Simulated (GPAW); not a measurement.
# Monolayer TaSeS: surface electronic structure, part 2 of 7

Aim: the bands that angle-resolved photoemission would see on monolayer TaSeS, and the vacuum level. Spin–orbit coupling is left out of the bands unless a step names it.

GPAW 26.7.0; DFT, PBEsol, PAW datasets of GPAW, plane waves, scalar-relativistic.

So far: Starting point; The crystal that the slab is cut from.

## (3) Relaxation

System of this step: TaSeS. The cell holds 3 atoms: 1 S, 1 Ta and 1 Se. Cell: a = 3.433 Å, b = 3.433 Å, c = 18.210 Å, α = 90.0°, β = 90.0°, γ = 120.0°. It derives from TaSeS. How the cell was made: sheets cut from a layered crystal; 1 sheet. Regions: L1, 1 atom (1 S); L2, 1 atom (1 Ta); L3, 1 atom (1 Se). Vacuum lies along c.

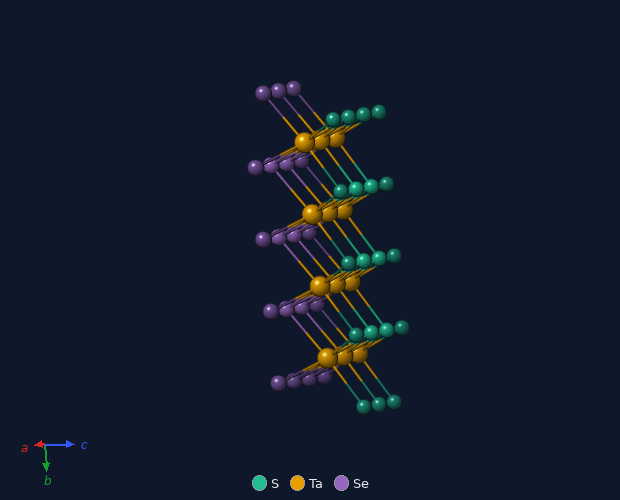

The cell of this step (sulfur teal, tantalum orange, selenium purple). 2×3×1 cells are drawn. Some periodic images of atoms are drawn too.

Levels and vacuum steps follow bond lengths, so the atoms are relaxed first. A dipole correction cancels the field between unlike faces.

File run.py:

```python
import json
import numpy as np
from ase import Atoms
from ase.parallel import paropen
from gpaw import GPAW, PW, FermiDirac, Mixer, MixerDif, setup_paths
from ase.constraints import FixAtoms
from ase.optimize import BFGS

setup_paths.insert(0, '.')
atoms = Atoms(['S', 'Ta', 'Se'],
              cell=[[3.433328, 0.0, 0.0], [-1.716664, 2.973349, 0.0], [0.0, 0.0, 18.210132]],
              scaled_positions=[[0.333333, 0.666667, 0.588141], [0.0, 0.0, 0.505586], [0.666667, 0.333333, 0.411859]],
              pbc=(True, True, False),
              magmoms=[0.0, -0.6, 0.0])
params = dict(mode=PW(420),
              xc='PBEsol',
              kpts={'size': (12, 12, 1), 'gamma': True},
              occupations=FermiDirac(0.05),
              nbands=-8,
              maxiter=200,
              txt='gs.txt',
              mixer=MixerDif(0.05, 8, 80),
              poissonsolver={'dipolelayer': 'xy'})
atoms.calc = calc = GPAW(**params)
opt = BFGS(atoms, trajectory='relax.traj', logfile='relax.log')
done = opt.run(fmax=0.03, steps=45)
atoms.get_potential_energy()
ef = calc.get_fermi_level()
nk, ns = len(calc.get_ibz_k_points()), calc.get_number_of_spins()
out = dict(free=atoms.get_potential_energy(force_consistent=True), ef=ef, nel=calc.get_number_of_electrons(), cell=atoms.cell[:], frac=atoms.get_scaled_positions(wrap=False),
           eig=[[calc.get_eigenvalues(k, s) for k in range(nk)] for s in range(ns)], forces=atoms.get_forces(apply_constraint=False), moments=atoms.get_magnetic_moments(), done=bool(done))
out['v'] = calc.get_electrostatic_potential().mean(axis=(0, 1))
with paropen('out.json', 'w') as f:
    json.dump(out, f, default=lambda a: a.tolist())
```

Run with:

```sh
> gpaw-setup -f PBEsol S > setup.log
> gpaw-setup -f PBEsol Ta > setup.log
> gpaw-setup -f PBEsol Se > setup.log
> OMP_NUM_THREADS=1 mpirun -n 4 gpaw python run.py > run.log
```

Numbers of over 12 decimals in the logs are rounded to 6 here.

Output:

```text
__  _  _
 | _ |_)|_||  |
 |__||  | ||/\| - 26.7.0

units:  Angstrom and eV
cores:  4
OpenMP: True

Versions:

Paths:

Git-hashes:

OMP_NUM_THREADS: 1

Environment variables:
  GPAW_CPUPY:          False
  GPAW_DEBUG:          False
  GPAW_MPI_BACKEND:    cgpaw
  GPAW_MPI_OPTIONS:    None
  GPAW_NO_C_EXTENSION: False
  GPAW_NO_GPU_MPI:     False
  GPAW_TRACE:          False
  GPAW_USE_GPUS:       False

Input parameters:
  mode=PW(ecut=420.0),
  kpts=MonkhorstPack(size=(12, 12, 1), gamma=True),
  maxiter=200,
  mixer=Pulay(name='pulay', nmaxold=8, beta=0.05, weight=80, sigma=0.015, g_ss=None),
  nbands=-8,
  occupations=Occupations(name='fermi-dirac', width=0.05, fixmagmom=False),
  poissonsolver=PoissonSolver(dipolelayer='xy'),
  xc=XC(name='PBEsol')

Diagonalizing LCAO Hamiltonian
Converting LCAO to pw mode

         S

       Ta

            Se

Atoms  # Å, Bohr magnetons
|   | symbol |         x |        y |         z |    initial magnetic moments |
|---|--------|-----------|----------|-----------|-----------------------------|
| 0 |      S | -0.000002 | 1.982234 | 10.710125 | ( 0.0000,  0.0000,  0.0000) |
| 1 |     Ta |  0.000000 | 0.000000 |  9.206788 | ( 0.0000,  0.0000, -0.6000) |
| 2 |     Se |  1.716666 | 0.991115 |  7.500007 | ( 0.0000,  0.0000,  0.0000) |

Unit cell  # Å
| periodic |         x |        y |         z |   lengths |     angles |
|----------|-----------|----------|-----------|-----------|------------|
|      yes |  3.433328 | 0.000000 |  0.000000 |  3.433328 |  90.000000 |
|      yes | -1.716664 | 2.973349 |  0.000000 |  3.433328 |  90.000000 |
|       no |  0.000000 | 0.000000 | 18.210132 | 18.210132 | 120.000002 |

Number of symmetries: 1
Symmetry operations  # r_c * U_cc + t_c -> r_c
|   | kind |            matrix            |
|---|------|------------------------------|
| 0 |  E   |  1, 0, 0,  0, 1, 0,  0, 0, 1 |

BZ-sampling:
  Number of BZ points: 144
  Number of IBZ points: 74

  Monkhorst-Pack size: [12, 12, 1]
  Monkhorst-Pack shift: [0.041667, 0.041667, 0.0]

K-points  # in reciprocal-cell coordinates
|     |                                coordinates |     weight |
|-----|--------------------------------------------|------------|
|   0 | ( -0.00000000,  -0.00000000,   0.00000000) | 0.00694444 |
|   1 | ( -0.00000000,   0.08333333,   0.00000000) | 0.01388889 |
|   2 | ( -0.00000000,   0.16666667,   0.00000000) | 0.01388889 |
|   3 | ( -0.00000000,   0.25000000,   0.00000000) | 0.01388889 |
|   4 | ( -0.00000000,   0.33333333,   0.00000000) | 0.01388889 |
|   5 | ( -0.00000000,   0.41666667,   0.00000000) | 0.01388889 |
|   6 | ( -0.00000000,   0.50000000,   0.00000000) | 0.00694444 |
|   7 | (  0.08333333,  -0.41666667,   0.00000000) | 0.01388889 |
|   8 | (  0.08333333,  -0.33333333,   0.00000000) | 0.01388889 |
|   9 | (  0.08333333,  -0.25000000,   0.00000000) | 0.01388889 |
| ... |                                            |            |
|  73 | (  0.50000000,   0.50000000,   0.00000000) | 0.00694444 |

Plane wave coefficients: 3660
Cutoff: 420.0 eV

Spin-components: 2 (collinear spins)
Bands:           21
Projectors:      16
Spin-degeneracy: 1
Datatype:        complex128

  Storage: CPU
  Wave functions: 178_473_792 bytes (44_618_448 per core)
  Projectors: 118_982_528 bytes (29_745_632 per core)

Parallelization:
  kpt:    4
  domain: 1
  band:   1

Density:
  Valence electrons: 25.0
  Components: 2
  Grid points: [18 18 90]
  Charge: 0.0  # |e|

Potential:
  Grid points: [18 18 90]

species:
  S:
    name:    Sulfur
    Z:       16.0
    valence: 6
    core:    10
    charge:  0.0  # [|e|]
    compensation charges:
      type: gauss
      rc: 0.24  # [Å]
      lmax: 2
    cutoffs:
      filter: 1.77  # [Å]
      core: 1.66  # [Å]
    projectors
    | kind |    occ | energy [eV] | rcut [Å] |
    |------|--------|-------------|----------|
    |   3s |  2.000 |     -17.192 |    0.974 |
    |   3p |  4.000 |      -6.978 |    0.979 |
    |    s |        |      10.020 |    0.974 |
    |    p |        |      20.234 |    0.979 |
    |    d |        |       0.000 |    0.900 |

    Using partial waves for S as LCAO basis

  Ta:
    name:    Tantalum
    Z:       73.0
    valence: 13
    core:    60
    charge:  0.0  # [|e|]
    compensation charges:
      type: gauss
      rc: 0.42  # [Å]
      lmax: 2
    cutoffs:
      filter: 2.36  # [Å]
      core: 3.45  # [Å]
    projectors
    | kind |    occ | energy [eV] | rcut [Å] |
    |------|--------|-------------|----------|
    |   5s |  2.000 |     -72.818 |    1.365 |
    |   6s |  2.000 |      -5.457 |    1.365 |
    |   5p |  6.000 |     -39.444 |    1.349 |
    |   6p |  0.000 |      -1.369 |    1.349 |
    |   5d |  3.000 |      -3.632 |    1.307 |
    |    d |        |      23.579 |    1.307 |

    Using partial waves for Ta as LCAO basis

  Se:
    name:    Selenium
    Z:       34.0
    valence: 6
    core:    28
    charge:  0.0  # [|e|]
    compensation charges:
      type: gauss
      rc: 0.27  # [Å]
      lmax: 2
    cutoffs:
      filter: 1.77  # [Å]
      core: 2.67  # [Å]
    projectors
    | kind |    occ | energy [eV] | rcut [Å] |
    |------|--------|-------------|----------|
    |   4s |  2.000 |     -17.281 |    0.847 |
    |   4p |  4.000 |      -6.511 |    1.005 |
    |    s |        |       9.930 |    0.847 |
    |    p |        |      20.700 |    1.005 |
    |    d |        |       0.000 |    0.847 |

    Using partial waves for Se as LCAO basis

Reference energy: -500944.671244  # eV

eigensolver:
  PPCG
  Converge bands: occupied
  niter=2

density mixing:
  Pulay-Mixer
  Linear mixing parameters: 0.05
  Old densities: 8
  Fourier metric: weight=80, sigma=0.015

occupation numbers:
  Fermi-Dirac:
    width: 0.0500  # eV

<gpaw.new.pw.poisson.DipoleLayerPWPoissonSolver object at 0x5500914452b0>
xc functional:
  name: PBEsol with 2 nearest neighbor stencil

Initialization done in: 2.180 s

convergence criteria:
- Maximum [total energy] change in last 3 cyles: 0.0005 eV / valence electron
- Maximum integral of absolute [dens]ity change: 0.0001 electrons / valence electron
- Maximum integral of absolute [eigenst]ate change: 4e-08 eV^2 / valence electron
maximum number of iterations: 200

SCF iterations
|iter     |     time |      energy | eigst |  dens |  magmom |
|---------|----------|-------------|-------|-------|---------|
|iter:   1|       0s |  -21.922012 | +0.11 |       |  -0.5989|
|iter:   2|       5s |  -21.849677 | -1.38 | -1.06 |  -0.5782|
|iter:   3|      11s |  -21.581828 | -1.67 | -1.10 |  -0.4761|
[...]
No difference between direct/indirect transitions
vacuum-level: 4.232  # V
Workfunctions: 5.078, 4.681 eV (top, bottom)

Forces  # eV/Ang
|        x |        y |        z |
|----------|----------|----------|
|  0.00001 | -0.00000 | -0.40433 |  # S    0
| -0.00000 |  0.00000 | -0.00132 |  # Ta   1
| -0.00001 |  0.00000 |  0.40723 |  # Se   2

Force computation time: 0.269  # s

         S

       Ta
            Se

Atoms  # Å, Bohr magnetons
|   | symbol |         x |        y |         z |    initial magnetic moments |
|---|--------|-----------|----------|-----------|-----------------------------|
| 0 |      S | -0.000001 | 1.982233 | 10.672530 | ( 0.0000,  0.0000,  0.0000) |
| 1 |     Ta | -0.000000 | 0.000000 |  9.206647 | ( 0.0000,  0.0000, -0.0001) |
| 2 |     Se |  1.716665 | 0.991115 |  7.537876 | ( 0.0000,  0.0000,  0.0000) |

Unit cell  # Å
| periodic |         x |        y |         z |   lengths |     angles |
|----------|-----------|----------|-----------|-----------|------------|
|      yes |  3.433328 | 0.000000 |  0.000000 |  3.433328 |  90.000000 |
|      yes | -1.716664 | 2.973349 |  0.000000 |  3.433328 |  90.000000 |
|       no |  0.000000 | 0.000000 | 18.210132 | 18.210132 | 120.000002 |

Initialization done in: 0.898 s

convergence criteria:
- Maximum [total energy] change in last 3 cyles: 0.0005 eV / valence electron
- Maximum integral of absolute [dens]ity change: 0.0001 electrons / valence electron
- Maximum integral of absolute [eigenst]ate change: 4e-08 eV^2 / valence electron
maximum number of iterations: 200

SCF iterations
|iter     |     time |      energy | eigst |  dens |  magmom |
|---------|----------|-------------|-------|-------|---------|
|iter:   1|     152s |  -21.613350 | -2.04 |       |  -0.0001|
|iter:   2|     158s |  -21.592560 | -3.74 | -1.90 |  -0.0001|
|iter:   3|     163s |  -21.563771 | -2.91 | -2.02 |  -0.0001|
|iter:   4|     169s |  -21.554151 | -3.52 | -2.26 |  -0.0001|
|iter:   5|     174s |  -21.545993 | -3.42 | -2.44 |  -0.0000|
[...]
|iter:  10|     201s |  -21.543291c| -6.79 | -3.88 |  -0.0000|
|iter:  11|     207s |  -21.543291c| -7.37 | -3.96 |  -0.0000|
|iter:  12|     209s |  -21.543291c| -7.77c| -4.55c|  -0.0000|

Converged in 12 steps
SCF loop duration: 61.780 s (5.148 s/step)
Energy contributions relative to reference atoms: (reference = -500944.671244)

Energy contributions:
  Kinetic:          18.762825
  Coulomb:         -20.691891
  Zero:             -0.269046
  External:          0.000000
  Xc:              -19.338351
  Entropy:          -0.013655
  Spinorbit:         0.000000
  ----------------------------
  Free energy:     -21.550119
  Extrapolated:    -21.543291

dipole moment: (19.029013, -10.986424, -0.021083)  # |e|*Ang

Total magnetic moment: (0.000000, 0.000000, -0.000012)

Local magnetic moments
|        x |        y |         z |
|----------|----------|-----------|
| 0.000000 | 0.000000 |  0.000001 |  # S    0
| 0.000000 | 0.000000 | -0.000010 |  # Ta   1
| 0.000000 | 0.000000 |  0.000001 |  # Se   2

Fermi level: -0.634
Eigenvalues  # (at kpt = [-0.000, -0.000, 0.000])
| band index |      eig [eV] | occ [0-1] |      eig [eV] | occ [0-1] |
|------------|---------------|-----------|---------------|-----------|
[...]
|        ... |               |           |               |           |
[...]
No gap
No difference between direct/indirect transitions
vacuum-level: 4.230  # V
Workfunctions: 5.050, 4.679 eV (top, bottom)

Forces  # eV/Ang
|        x |        y |        z |
|----------|----------|----------|
|  0.00001 | -0.00000 |  0.02907 |  # S    0
|  0.00000 |  0.00000 |  0.01078 |  # Ta   1
| -0.00001 |  0.00000 | -0.04453 |  # Se   2

Force computation time: 0.259  # s

         S

       Ta
            Se

Atoms  # Å, Bohr magnetons
|   | symbol |         x |        y |         z |    initial magnetic moments |
|---|--------|-----------|----------|-----------|-----------------------------|
| 0 |      S | -0.000001 | 1.982233 | 10.674963 | ( 0.0000,  0.0000,  0.0000) |
| 1 |     Ta | -0.000000 | 0.000000 |  9.206795 | ( 0.0000,  0.0000, -0.0000) |
| 2 |     Se |  1.716665 | 0.991115 |  7.535226 | ( 0.0000,  0.0000,  0.0000) |

Unit cell  # Å
| periodic |         x |        y |         z |   lengths |     angles |
|----------|-----------|----------|-----------|-----------|------------|
|      yes |  3.433328 | 0.000000 |  0.000000 |  3.433328 |  90.000000 |
|      yes | -1.716664 | 2.973349 |  0.000000 |  3.433328 |  90.000000 |
|       no |  0.000000 | 0.000000 | 18.210132 | 18.210132 | 120.000002 |

Initialization done in: 0.899 s

convergence criteria:
- Maximum [total energy] change in last 3 cyles: 0.0005 eV / valence electron
- Maximum integral of absolute [dens]ity change: 0.0001 electrons / valence electron
- Maximum integral of absolute [eigenst]ate change: 4e-08 eV^2 / valence electron
maximum number of iterations: 200

SCF iterations
|iter     |     time |      energy | eigst |  dens |  magmom |
|---------|----------|-------------|-------|-------|---------|
|iter:   1|     215s |  -21.543847c| -4.23 |       |  -0.0000|
|iter:   2|     221s |  -21.543710c| -6.01 | -2.99 |  -0.0000|
|iter:   3|     226s |  -21.543490c| -5.02 | -3.11 |  -0.0000|
|iter:   4|     232s |  -21.543434c| -5.77 | -3.35 |  -0.0000|
|iter:   5|     237s |  -21.543383c| -5.58 | -3.59 |  -0.0000|
|iter:   6|     242s |  -21.543379c| -6.67 | -3.69 |  -0.0000|
|iter:   7|     248s |  -21.543366c| -6.42 | -3.76 |  -0.0000|
|iter:   8|     253s |  -21.543367c| -7.23 | -4.26c|  -0.0000|
|iter:   9|     259s |  -21.543367c| -7.42c| -4.20c|  -0.0000|

Converged in 9 steps
SCF loop duration: 48.199 s (5.355 s/step)
Energy contributions relative to reference atoms: (reference = -500944.671244)

Energy contributions:
  Kinetic:          18.384350
  Coulomb:         -20.371636
  Zero:             -0.268705
  External:          0.000000
  Xc:              -19.280534
  Entropy:          -0.013682
  Spinorbit:         0.000000
  ----------------------------
  Free energy:     -21.550208
  Extrapolated:    -21.543367

dipole moment: (19.029352, -10.986563, -0.020938)  # |e|*Ang

Total magnetic moment: (0.000000, 0.000000, -0.000002)

Local magnetic moments
|        x |        y |         z |
|----------|----------|-----------|
| 0.000000 | 0.000000 |  0.000000 |  # S    0
| 0.000000 | 0.000000 | -0.000002 |  # Ta   1
| 0.000000 | 0.000000 |  0.000000 |  # Se   2

Fermi level: -0.634
Eigenvalues  # (at kpt = [-0.000, -0.000, 0.000])
| band index |      eig [eV] | occ [0-1] |      eig [eV] | occ [0-1] |
|------------|---------------|-----------|---------------|-----------|
[...]
|        ... |               |           |               |           |
[...]
|         13 |        -0.581 |     0.256 |        -0.581 |     0.256 |
|         14 |        -0.278 |     0.001 |        -0.278 |     0.001 |
|         15 |         3.359 |     0.000 |         3.359 |     0.000 |
|         16 |         3.383 |     0.000 |         3.383 |     0.000 |
|         17 |         3.383 |     0.000 |         3.383 |     0.000 |
|         18 |         4.075 |     0.000 |         4.075 |     0.000 |
|         19 |         4.301 |     0.000 |         4.301 |     0.000 |
|         20 |         4.686 |     0.000 |         4.686 |     0.000 |

No gap
No difference between direct/indirect transitions
vacuum-level: 4.230  # V
Workfunctions: 5.051, 4.678 eV (top, bottom)

Forces  # eV/Ang
|        x |        y |        z |
|----------|----------|----------|
|  0.00001 | -0.00000 | -0.00087 |  # S    0
|  0.00000 |  0.00000 |  0.00372 |  # Ta   1
| -0.00001 |  0.00000 | -0.00321 |  # Se   2

Force computation time: 0.254  # s

timing:  # [seconds]
  Total:  266.833  # ━━━━━━━━━━━━━━━━━━━━━━━━━━━━━━━━━━━━━━━━━━━━━━━━━━━━━━━━
  Init:     1.765  # ╸
  SCF:    260.492  # ━━━━━━━━━━━━━━━━━━━━━━━━━━━━━━━━━━━━━━━━━━━━━━━━━━━━━━╸
  Forces:   1.051  #
  Move:     2.698  # ╸

Max RSS: 291.047  # MiB
```

It took 4.5 min on 4 MPI ranks of Arm Neoverse V1, shared host.

The steps of the relaxation:

```
step  energy less that of the first step (eV)  largest force (eV/Å)
   1                                   0.0000                0.5027
   2                                  -0.0065                0.4072
   3                                  -0.0178                0.0445
   4                                  -0.0179                0.0037
```

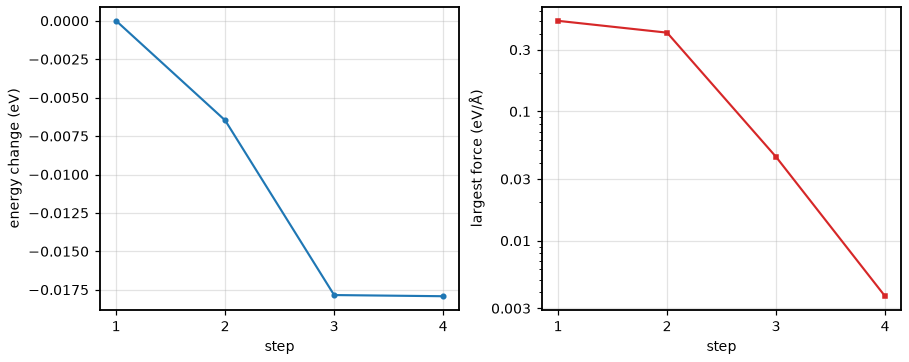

Energy and largest force along the relaxation.

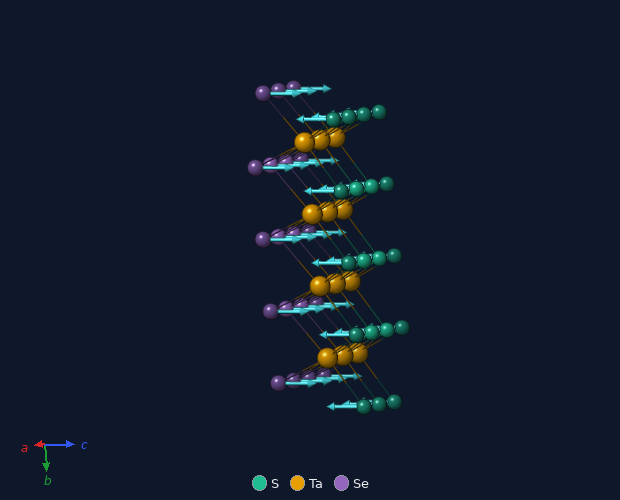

Displacements in the relaxation, exaggerated; the longest in the cell stands for 0.04 Å. 2×3×1 cells are drawn. Some periodic images of atoms are drawn too.

The atoms that moved most (Å):

```
atom     dx     dy      dz  length
 Se3  0.000  0.000   0.035   0.035
  S1  0.000  0.000  -0.035   0.035
```

The relaxed structure:

```cif
data_structure
_symmetry_space_group_name_H-M 'P 1'
_symmetry_Int_Tables_number 1
_cell_length_a 3.4333
_cell_length_b 3.4333
_cell_length_c 18.2101
_cell_angle_alpha 90.000
_cell_angle_beta 90.000
_cell_angle_gamma 120.000
_cell_volume 185.90
loop_
_atom_site_label
_atom_site_type_symbol
_atom_site_fract_x
_atom_site_fract_y
_atom_site_fract_z
_atom_site_occupancy
S1 S 0.33333 0.66667 0.58621 1
Ta2 Ta 0.00000 0.00000 0.50559 1
Se3 Se 0.66667 0.33333 0.41379 1
```

Numbers from this step:

* free energy: -21.55 eV
* Fermi energy: -0.6342 eV
* work function, upper face: 5.051 eV
* work function, lower face: 4.678 eV

The relaxation ends 6.0 meV an atom lower, with a reported largest force of 0.0037 eV/Å.

[end of part 2 of 7]

[Logs are printed without paths, hosts, clocks, repeated set-up lines and the standing remarks that a program may print on its own settings, such as how far it seeks lower states.]

[Hosts, paths, dates, database ids (printed as entryN), source tags and the programs' standing remarks are cut or masked in the printed files.]

[Maps of the electrostatic potential energy from the unnamed code leave out the sawtooth potential of an applied field or a dipole correction, so their vacuum need not be flat; work functions include it.]
